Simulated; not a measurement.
**AlBH₂ (singlet): B2PLYP, PBE-QIDH over a scan of the distance B1–H3, cc-pVDZ**

Aim: run AlBH₂ (singlet) with these functionals over a scan of the distance B1–H3, and hold them against the top wave-function level at the same points.

Program: an electronic-structure code, Gaussian basis. Level of theory: cc-pVDZ, all electrons in the functionals, frozen cores in the correlation of double hybrids and RPA. These are calculated values, not measurements.

To be run: B2PLYP, PBE-QIDH, at 0.987 Å; 1.107 Å; 1.206 Å; 1.350 Å; 1.463 Å; 1.700 Å; 1.926 Å; 2.230 Å; 2.688 Å; 3.255 Å; 4.124 Å.

12 further runs of the same task are left out: 7 that didn't finish, 5 set aside as unsound or not needed.

## 1. The system

The geometry derives from a PBE0/def2-TZVP stationary point (not a proven minimum). One bond is set to the value named and the two fragments are kept rigid.

4 atoms, charge 0, spin multiplicity 1.

Atoms are counted from 1 here; the program's logs count them from 0.

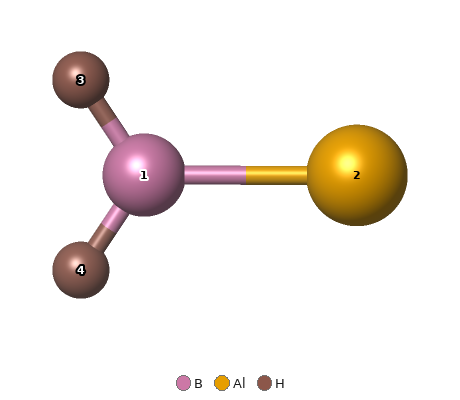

The structure; boron pink, aluminium amber, hydrogen brown; atoms are numbered from 1 in the order of the file.

No dispersion term is added.

The geometry shown and the zero of energy belong to the point 1.206 Å. The yardstick, RCCSDT(Q), and other wave-function levels (R restricted, U unrestricted, valence and pair active spaces) come from earlier runs.

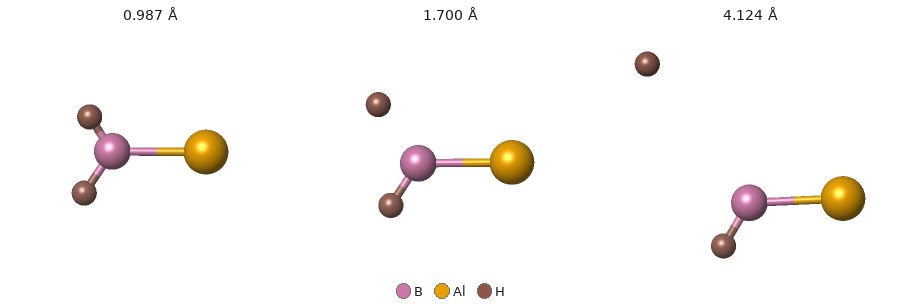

Three points of the scan; sticks are drawn by distance.

## 2. B2PLYP, 0.987 Å

in.yaml

```yaml
crystal:
  periodic: [false, false, false]
  atoms:
    - {symbol: B, position_ang: [0.000000, 0.004620, 1.487850]}
    - {symbol: Al, position_ang: [0.000000, 0.004620, -0.752601]}
    - {symbol: H, position_ang: [0.000000, 0.827118, 2.033439]}
    - {symbol: H, position_ang: [0.000000, -1.000360, 2.154486]}
basis:
  gaussian: {orbitals: cc-pVDZ}
magnetization: {spin_polarized: true, initial_magnetization: 0}
hamiltonian: {xc: {name: B2PLYP}}
correlation: {electrons: outside_noble_gas}
```

The run is started by

```console
$ dft run in.yaml --threads 1 --pin off --events-out ev --progress --plain --max-ram 2393MiB
```

The log of the run:

```text
Functional definition: B2PLYP
  name "B2PLYP"
  cite "Grimme, J. Chem. Phys. 124, 034108 (2006) doi:10.1063/1.2148954"
  cite "Becke, Phys. Rev. A 38, 3098 (1988) doi:10.1103/PhysRevA.38.3098"
  cite "Lee, Yang & Parr, Phys. Rev. B 37, 785 (1988) doi:10.1103/PhysRevB.37.785"
  parameter a = 0.53
  parameter c = 0.27
  exchange = (1 - a)*b88_x + a*exact_x
  correlation = (1 - c)*lyp_c + c*(mp2_os + mp2_ss)
399 factors; integrals over basis functions are off by at most 1.1e-3 eV
mean field evaluation 1: about -7295.6185 eV, gradient 1.1e1 eV
mean field evaluation 2: about -7295.6365 eV, gradient 1.1e1 eV
mean field evaluation 4: about -7296.7093 eV, gradient 4.6e-1 eV
mean field evaluation 8: about -7296.7135 eV, gradient 2.0e-3 eV
mean field evaluation 16: about -7296.7135 eV, gradient 8.2e-6 eV
mean field evaluation 32: about -7296.6907 eV, gradient 7.4e-1 eV
mean field -7296.76201539 eV, -268.1510581427 hartree, gradient 2.7e-6 eV, S^2 0.411114; 8 other end points of the search recorded, 0 dependent functions left out
6 core orbitals not correlated: weight in the atoms' cores, before any rotation towards them, 1.000 or more for the frozen orbitals, at most 0.000 for the correlated occupied ones
reference -7296.76214470 eV, -268.1510628947 hartree; 4, 4 occupied and 32, 32 virtual orbitals, 399 factors
second order -4.03720472 eV of doubles, -0.00000000 eV of singles
Total energy: -7297.85218997 eV, -268.1911213197 hartree
```

It took 4 s on 1 thread of Arm Neoverse V1, shared host.

From the report: ⟨S²⟩ of the determinant 0.411 (pure singlet: 0.00).

## 3. B2PLYP, 1.107 Å

in.yaml

```yaml
crystal:
  periodic: [false, false, false]
  atoms:
    - {symbol: B, position_ang: [0.000000, 0.002088, 1.486171]}
    - {symbol: Al, position_ang: [0.000000, 0.002088, -0.754280]}
    - {symbol: H, position_ang: [0.000000, 0.924585, 2.098093]}
    - {symbol: H, position_ang: [0.000000, -1.002892, 2.152807]}
basis:
  gaussian: {orbitals: cc-pVDZ}
magnetization: {spin_polarized: true, initial_magnetization: 0}
hamiltonian: {xc: {name: B2PLYP}}
correlation: {electrons: outside_noble_gas}
```

Same command.

The log of the run, cut to the lines that bear on the results:

```text
Functional definition: B2PLYP
  name "B2PLYP"
  cite "Grimme, J. Chem. Phys. 124, 034108 (2006) doi:10.1063/1.2148954"
  cite "Becke, Phys. Rev. A 38, 3098 (1988) doi:10.1103/PhysRevA.38.3098"
  cite "Lee, Yang & Parr, Phys. Rev. B 37, 785 (1988) doi:10.1103/PhysRevB.37.785"
[...]
400 factors; integrals over basis functions are off by at most 8.9e-4 eV
[...]
mean field -7297.47365028 eV, -268.1772102427 hartree, gradient 2.2e-6 eV, S^2 0.397033; 8 other end points of the search recorded, 0 dependent functions left out
6 core orbitals not correlated: weight in the atoms' cores, before any rotation towards them, 1.000 or more for the frozen orbitals, at most 0.000 for the correlated occupied ones
reference -7297.47377959 eV, -268.1772149947 hartree; 4, 4 occupied and 32, 32 virtual orbitals, 400 factors
second order -4.07446957 eV of doubles, -0.00000000 eV of singles
Total energy: -7298.57388638 eV, -268.2176431733 hartree
```

It took 4.1 s on 1 thread of Arm Neoverse V1, shared host.

From the report: ⟨S²⟩ of the determinant 0.397 (pure singlet: 0.00).

## 4. B2PLYP, 1.206 Å

in.yaml

```yaml
crystal:
  periodic: [false, false, false]
  atoms:
    - {symbol: B, position_ang: [0.000000, 0.000000, 1.484785]}
    - {symbol: Al, position_ang: [0.000000, 0.000000, -0.755666]}
    - {symbol: H, position_ang: [0.000000, 1.004980, 2.151421]}
    - {symbol: H, position_ang: [0.000000, -1.004980, 2.151421]}
basis:
  gaussian: {orbitals: cc-pVDZ}
magnetization: {spin_polarized: true, initial_magnetization: 0}
hamiltonian: {xc: {name: B2PLYP}}
correlation: {electrons: outside_noble_gas}
```

Launched as before.

The log of the run, cut to the lines that bear on the results:

```text
Functional definition: B2PLYP
  name "B2PLYP"
  cite "Grimme, J. Chem. Phys. 124, 034108 (2006) doi:10.1063/1.2148954"
  cite "Becke, Phys. Rev. A 38, 3098 (1988) doi:10.1103/PhysRevA.38.3098"
  cite "Lee, Yang & Parr, Phys. Rev. B 37, 785 (1988) doi:10.1103/PhysRevB.37.785"
[...]
401 factors; integrals over basis functions are off by at most 9.1e-4 eV
[...]
mean field -7297.62083419 eV, -268.1826191514 hartree, gradient 8.9e-6 eV, S^2 0.383491; 8 other end points of the search recorded, 0 dependent functions left out
6 core orbitals not correlated: weight in the atoms' cores, before any rotation towards them, 1.000 or more for the frozen orbitals, at most 0.000 for the correlated occupied ones
reference -7297.62096364 eV, -268.1826239086 hartree; 4, 4 occupied and 32, 32 virtual orbitals, 401 factors
second order -4.10934885 eV of doubles, -0.00000000 eV of singles
Total energy: -7298.73048783 eV, -268.2233981705 hartree
```

It took 3.9 s on 1 thread of Arm Neoverse V1, shared host.

From the report: ⟨S²⟩ of the determinant 0.383 (pure singlet: 0.00).

## 5. B2PLYP, 1.350 Å

in.yaml

```yaml
crystal:
  periodic: [false, false, false]
  atoms:
    - {symbol: B, position_ang: [0.000000, -0.003039, 1.482770]}
    - {symbol: Al, position_ang: [0.000000, -0.003039, -0.757681]}
    - {symbol: H, position_ang: [0.000000, 1.121957, 2.229016]}
    - {symbol: H, position_ang: [0.000000, -1.008019, 2.149406]}
basis:
  gaussian: {orbitals: cc-pVDZ}
magnetization: {spin_polarized: true, initial_magnetization: 0}
hamiltonian: {xc: {name: B2PLYP}}
correlation: {electrons: outside_noble_gas}
```

Same command.

The log of the run, cut to the lines that bear on the results:

```text
Functional definition: B2PLYP
  name "B2PLYP"
  cite "Grimme, J. Chem. Phys. 124, 034108 (2006) doi:10.1063/1.2148954"
  cite "Becke, Phys. Rev. A 38, 3098 (1988) doi:10.1103/PhysRevA.38.3098"
  cite "Lee, Yang & Parr, Phys. Rev. B 37, 785 (1988) doi:10.1103/PhysRevB.37.785"
[...]
400 factors; integrals over basis functions are off by at most 1.1e-3 eV
[...]
mean field -7297.44165456 eV, -268.1760344216 hartree, gradient 2.9e-6 eV, S^2 0.361820; 8 other end points of the search recorded, 0 dependent functions left out
6 core orbitals not correlated: weight in the atoms' cores, before any rotation towards them, 1.000 or more for the frozen orbitals, at most 0.000 for the correlated occupied ones
reference -7297.44178487 eV, -268.1760392104 hartree; 4, 4 occupied and 32, 32 virtual orbitals, 400 factors
second order -4.16353195 eV of doubles, -0.00000000 eV of singles
Total energy: -7298.56593850 eV, -268.2173510943 hartree
```

It took 4.1 s on 1 thread of Arm Neoverse V1, shared host.

From the report: ⟨S²⟩ of the determinant 0.362 (pure singlet: 0.00).

From 1.206 Å: +3.8 kcal/mol.

## 6. B2PLYP, 1.463 Å

in.yaml

```yaml
crystal:
  periodic: [false, false, false]
  atoms:
    - {symbol: B, position_ang: [0.000000, -0.005423, 1.481188]}
    - {symbol: Al, position_ang: [0.000000, -0.005423, -0.759263]}
    - {symbol: H, position_ang: [0.000000, 1.213739, 2.289898]}
    - {symbol: H, position_ang: [0.000000, -1.010403, 2.147824]}
basis:
  gaussian: {orbitals: cc-pVDZ}
magnetization: {spin_polarized: true, initial_magnetization: 0}
hamiltonian: {xc: {name: B2PLYP}}
correlation: {electrons: outside_noble_gas}
```

Same command.

The log of the run, cut to the lines that bear on the results:

```text
Functional definition: B2PLYP
  name "B2PLYP"
  cite "Grimme, J. Chem. Phys. 124, 034108 (2006) doi:10.1063/1.2148954"
  cite "Becke, Phys. Rev. A 38, 3098 (1988) doi:10.1103/PhysRevA.38.3098"
  cite "Lee, Yang & Parr, Phys. Rev. B 37, 785 (1988) doi:10.1103/PhysRevB.37.785"
[...]
401 factors; integrals over basis functions are off by at most 1.2e-3 eV
[...]
mean field -7297.12546410 eV, -268.1644146364 hartree, gradient 2.7e-6 eV, S^2 0.343924; 8 other end points of the search recorded, 0 dependent functions left out
6 core orbitals not correlated: weight in the atoms' cores, before any rotation towards them, 1.000 or more for the frozen orbitals, at most 0.000 for the correlated occupied ones
reference -7297.12559558 eV, -268.1644194682 hartree; 4, 4 occupied and 32, 32 virtual orbitals, 401 factors
second order -4.20848825 eV of doubles, -0.00000000 eV of singles
Total energy: -7298.26188741 eV, -268.2061774226 hartree
```

Run time: 4 s. Hardware: 1 thread of Arm Neoverse V1, shared host.

From the report: ⟨S²⟩ of the determinant 0.344 (pure singlet: 0.00).

From 1.206 Å: +10.8 kcal/mol.

## 7. B2PLYP, 1.700 Å

in.yaml

```yaml
crystal:
  periodic: [false, false, false]
  atoms:
    - {symbol: B, position_ang: [0.000000, -0.010424, 1.477871]}
    - {symbol: Al, position_ang: [0.000000, -0.010424, -0.762580]}
    - {symbol: H, position_ang: [0.000000, 1.406238, 2.417589]}
    - {symbol: H, position_ang: [0.000000, -1.015404, 2.144507]}
basis:
  gaussian: {orbitals: cc-pVDZ}
magnetization: {spin_polarized: true, initial_magnetization: 0}
hamiltonian: {xc: {name: B2PLYP}}
correlation: {electrons: outside_noble_gas}
```

Launched as before.

The log of the run, cut to the lines that bear on the results:

```text
Functional definition: B2PLYP
  name "B2PLYP"
  cite "Grimme, J. Chem. Phys. 124, 034108 (2006) doi:10.1063/1.2148954"
  cite "Becke, Phys. Rev. A 38, 3098 (1988) doi:10.1103/PhysRevA.38.3098"
  cite "Lee, Yang & Parr, Phys. Rev. B 37, 785 (1988) doi:10.1103/PhysRevB.37.785"
[...]
403 factors; integrals over basis functions are off by at most 1.0e-3 eV
[...]
mean field -7296.27709766 eV, -268.1332377449 hartree, gradient 2.2e-6 eV, S^2 0.305929; 8 other end points of the search recorded, 0 dependent functions left out
6 core orbitals not correlated: weight in the atoms' cores, before any rotation towards them, 1.000 or more for the frozen orbitals, at most 0.000 for the correlated occupied ones
reference -7296.27723247 eV, -268.1332426990 hartree; 4, 4 occupied and 32, 32 virtual orbitals, 403 factors
second order -4.31489912 eV of doubles, -0.00000000 eV of singles
Total energy: -7297.44225523 eV, -268.1760564958 hartree
```

Wall time 4.2 s (1 thread of Arm Neoverse V1, shared host).

From the report: ⟨S²⟩ of the determinant 0.306 (pure singlet: 0.00).

From 1.206 Å: +29.7 kcal/mol.

## 8. B2PLYP, 1.926 Å

in.yaml

```yaml
crystal:
  periodic: [false, false, false]
  atoms:
    - {symbol: B, position_ang: [0.000000, -0.015192, 1.474708]}
    - {symbol: Al, position_ang: [0.000000, -0.015192, -0.765743]}
    - {symbol: H, position_ang: [0.000000, 1.589802, 2.539353]}
    - {symbol: H, position_ang: [0.000000, -1.020172, 2.141344]}
basis:
  gaussian: {orbitals: cc-pVDZ}
magnetization: {spin_polarized: true, initial_magnetization: 0}
hamiltonian: {xc: {name: B2PLYP}}
correlation: {electrons: outside_noble_gas}
```

Launched as before.

The log of the run, cut to the lines that bear on the results:

```text
Functional definition: B2PLYP
  name "B2PLYP"
  cite "Grimme, J. Chem. Phys. 124, 034108 (2006) doi:10.1063/1.2148954"
  cite "Becke, Phys. Rev. A 38, 3098 (1988) doi:10.1103/PhysRevA.38.3098"
  cite "Lee, Yang & Parr, Phys. Rev. B 37, 785 (1988) doi:10.1103/PhysRevB.37.785"
[...]
404 factors; integrals over basis functions are off by at most 1.2e-3 eV
[...]
mean field -7295.44634514 eV, -268.1027081529 hartree, gradient 3.6e-6 eV, S^2 0.271160; 8 other end points of the search recorded, 0 dependent functions left out
6 core orbitals not correlated: weight in the atoms' cores, before any rotation towards them, 1.000 or more for the frozen orbitals, at most 0.000 for the correlated occupied ones
reference -7295.44648360 eV, -268.1027132411 hartree; 4, 4 occupied and 32, 32 virtual orbitals, 404 factors
second order -4.44130851 eV of doubles, -0.00000000 eV of singles
Total energy: -7296.64563690 eV, -268.1467813120 hartree
```

Run time: 4.8 s. Hardware: 1 thread of Arm Neoverse V1, shared host.

From the report: ⟨S²⟩ of the determinant 0.271 (pure singlet: 0.00).

From 1.206 Å: +48.1 kcal/mol.

## 9. B2PLYP, 2.230 Å

in.yaml

```yaml
crystal:
  periodic: [false, false, false]
  atoms:
    - {symbol: B, position_ang: [0.000000, -0.021607, 1.470453]}
    - {symbol: Al, position_ang: [0.000000, -0.021607, -0.769998]}
    - {symbol: H, position_ang: [0.000000, 1.836720, 2.703142]}
    - {symbol: H, position_ang: [0.000000, -1.026587, 2.137089]}
basis:
  gaussian: {orbitals: cc-pVDZ}
magnetization: {spin_polarized: true, initial_magnetization: 0}
hamiltonian: {xc: {name: B2PLYP}}
correlation: {electrons: outside_noble_gas}
```

Same command.

The log of the run, cut to the lines that bear on the results:

```text
Functional definition: B2PLYP
  name "B2PLYP"
  cite "Grimme, J. Chem. Phys. 124, 034108 (2006) doi:10.1063/1.2148954"
  cite "Becke, Phys. Rev. A 38, 3098 (1988) doi:10.1103/PhysRevA.38.3098"
  cite "Lee, Yang & Parr, Phys. Rev. B 37, 785 (1988) doi:10.1103/PhysRevB.37.785"
[...]
402 factors; integrals over basis functions are off by at most 1.5e-3 eV
[...]
mean field -7294.54212098 eV, -268.0694785277 hartree, gradient 1.6e-6 eV, S^2 0.519038; 12 other end points of the search recorded, 0 dependent functions left out
6 core orbitals not correlated: weight in the atoms' cores, before any rotation towards them, 1.000 or more for the frozen orbitals, at most 0.000 for the correlated occupied ones
reference -7294.54226470 eV, -268.0694838094 hartree; 4, 4 occupied and 32, 32 virtual orbitals, 402 factors
second order -4.09493781 eV of doubles, -0.00000000 eV of singles
Total energy: -7295.64789791 eV, -268.1101150804 hartree
```

It took 8.5 s on 1 thread of Arm Neoverse V1, shared host.

From the report: ⟨S²⟩ of the determinant 0.519 (pure singlet: 0.00). The determinant is far from a pure spin state, so its energy mixes those of several spin states (harmless only where they are near-degenerate, as at dissociation).

From 1.206 Å: +71.1 kcal/mol.

## 10. B2PLYP, 2.688 Å

in.yaml

```yaml
crystal:
  periodic: [false, false, false]
  atoms:
    - {symbol: B, position_ang: [0.000000, -0.031270, 1.464043]}
    - {symbol: Al, position_ang: [0.000000, -0.031270, -0.776408]}
    - {symbol: H, position_ang: [0.000000, 2.208722, 2.949903]}
    - {symbol: H, position_ang: [0.000000, -1.036250, 2.130679]}
basis:
  gaussian: {orbitals: cc-pVDZ}
magnetization: {spin_polarized: true, initial_magnetization: 0}
hamiltonian: {xc: {name: B2PLYP}}
correlation: {electrons: outside_noble_gas}
```

Same command.

The log of the run, cut to the lines that bear on the results:

```text
Functional definition: B2PLYP
  name "B2PLYP"
  cite "Grimme, J. Chem. Phys. 124, 034108 (2006) doi:10.1063/1.2148954"
  cite "Becke, Phys. Rev. A 38, 3098 (1988) doi:10.1103/PhysRevA.38.3098"
  cite "Lee, Yang & Parr, Phys. Rev. B 37, 785 (1988) doi:10.1103/PhysRevB.37.785"
[...]
401 factors; integrals over basis functions are off by at most 6.3e-4 eV
[...]
mean field -7293.96719161 eV, -268.0483502633 hartree, gradient 1.4e-8 eV, S^2 0.851485; 11 other end points of the search recorded, 0 dependent functions left out
6 core orbitals not correlated: weight in the atoms' cores, before any rotation towards them, 1.000 or more for the frozen orbitals, at most 0.000 for the correlated occupied ones
reference -7293.96734136 eV, -268.0483557664 hartree; 4, 4 occupied and 32, 32 virtual orbitals, 401 factors
second order -3.70079515 eV of doubles, -0.00000000 eV of singles
Total energy: -7294.96655605 eV, -268.0850762290 hartree
```

Wall time 10 s (1 thread of Arm Neoverse V1, shared host).

From the report: ⟨S²⟩ of the determinant 0.851 (pure singlet: 0.00). The determinant is far from a pure spin state, so its energy mixes those of several spin states (harmless only where they are near-degenerate, as at dissociation).

From 1.206 Å: +86.8 kcal/mol.

## 11. B2PLYP, 3.255 Å

in.yaml

```yaml
crystal:
  periodic: [false, false, false]
  atoms:
    - {symbol: B, position_ang: [0.000000, -0.043234, 1.456107]}
    - {symbol: Al, position_ang: [0.000000, -0.043234, -0.784344]}
    - {symbol: H, position_ang: [0.000000, 2.669257, 3.255390]}
    - {symbol: H, position_ang: [0.000000, -1.048214, 2.122743]}
basis:
  gaussian: {orbitals: cc-pVDZ}
magnetization: {spin_polarized: true, initial_magnetization: 0}
hamiltonian: {xc: {name: B2PLYP}}
correlation: {electrons: outside_noble_gas}
```

Launched as before.

The log of the run, cut to the lines that bear on the results:

```text
Functional definition: B2PLYP
  name "B2PLYP"
  cite "Grimme, J. Chem. Phys. 124, 034108 (2006) doi:10.1063/1.2148954"
  cite "Becke, Phys. Rev. A 38, 3098 (1988) doi:10.1103/PhysRevA.38.3098"
  cite "Lee, Yang & Parr, Phys. Rev. B 37, 785 (1988) doi:10.1103/PhysRevB.37.785"
[...]
401 factors; integrals over basis functions are off by at most 6.4e-4 eV
[...]
mean field -7293.75509201 eV, -268.0405557465 hartree, gradient 2.5e-6 eV, S^2 1.022387; 14 other end points of the search recorded, 0 dependent functions left out
6 core orbitals not correlated: weight in the atoms' cores, before any rotation towards them, 1.000 or more for the frozen orbitals, at most 0.000 for the correlated occupied ones
reference -7293.75524951 eV, -268.0405615348 hartree; 4, 4 occupied and 32, 32 virtual orbitals, 401 factors
second order -3.57685733 eV of doubles, -0.00000000 eV of singles
Total energy: -7294.72100099 eV, -268.0760522470 hartree
```

It took 13 s on 1 thread of Arm Neoverse V1, shared host.

From the report: ⟨S²⟩ of the determinant 1.022 (pure singlet: 0.00). The determinant is far from a pure spin state, so its energy mixes those of several spin states (harmless only where they are near-degenerate, as at dissociation).

From 1.206 Å: +92.5 kcal/mol.

## 12. B2PLYP, 4.124 Å

in.yaml

```yaml
crystal:
  periodic: [false, false, false]
  atoms:
    - {symbol: B, position_ang: [0.000000, -0.061569, 1.443944]}
    - {symbol: Al, position_ang: [0.000000, -0.061569, -0.796507]}
    - {symbol: H, position_ang: [0.000000, 3.375085, 3.723589]}
    - {symbol: H, position_ang: [0.000000, -1.066549, 2.110580]}
basis:
  gaussian: {orbitals: cc-pVDZ}
magnetization: {spin_polarized: true, initial_magnetization: 0}
hamiltonian: {xc: {name: B2PLYP}}
correlation: {electrons: outside_noble_gas}
```

Same command.

The log of the run, cut to the lines that bear on the results:

```text
Functional definition: B2PLYP
  name "B2PLYP"
  cite "Grimme, J. Chem. Phys. 124, 034108 (2006) doi:10.1063/1.2148954"
  cite "Becke, Phys. Rev. A 38, 3098 (1988) doi:10.1103/PhysRevA.38.3098"
  cite "Lee, Yang & Parr, Phys. Rev. B 37, 785 (1988) doi:10.1103/PhysRevB.37.785"
[...]
402 factors; integrals over basis functions are off by at most 6.4e-4 eV
[...]
mean field -7293.68829512 eV, -268.0381010060 hartree, gradient 1.7e-6 eV, S^2 1.072857; 11 other end points of the search recorded, 0 dependent functions left out
6 core orbitals not correlated: weight in the atoms' cores, before any rotation towards them, 1.000 or more for the frozen orbitals, at most 0.000 for the correlated occupied ones
reference -7293.68846171 eV, -268.0381071281 hartree; 4, 4 occupied and 32, 32 virtual orbitals, 402 factors
second order -3.54375397 eV of doubles, -0.00000000 eV of singles
Total energy: -7294.64527528 eV, -268.0732693784 hartree
```

Run time: 12 s. Hardware: 1 thread of Arm Neoverse V1, shared host.

From the report: ⟨S²⟩ of the determinant 1.073 (pure singlet: 0.00). The determinant is far from a pure spin state, so its energy mixes those of several spin states (harmless only where they are near-degenerate, as at dissociation).

From 1.206 Å: +94.2 kcal/mol.

(Continued in part 2 of 2.)
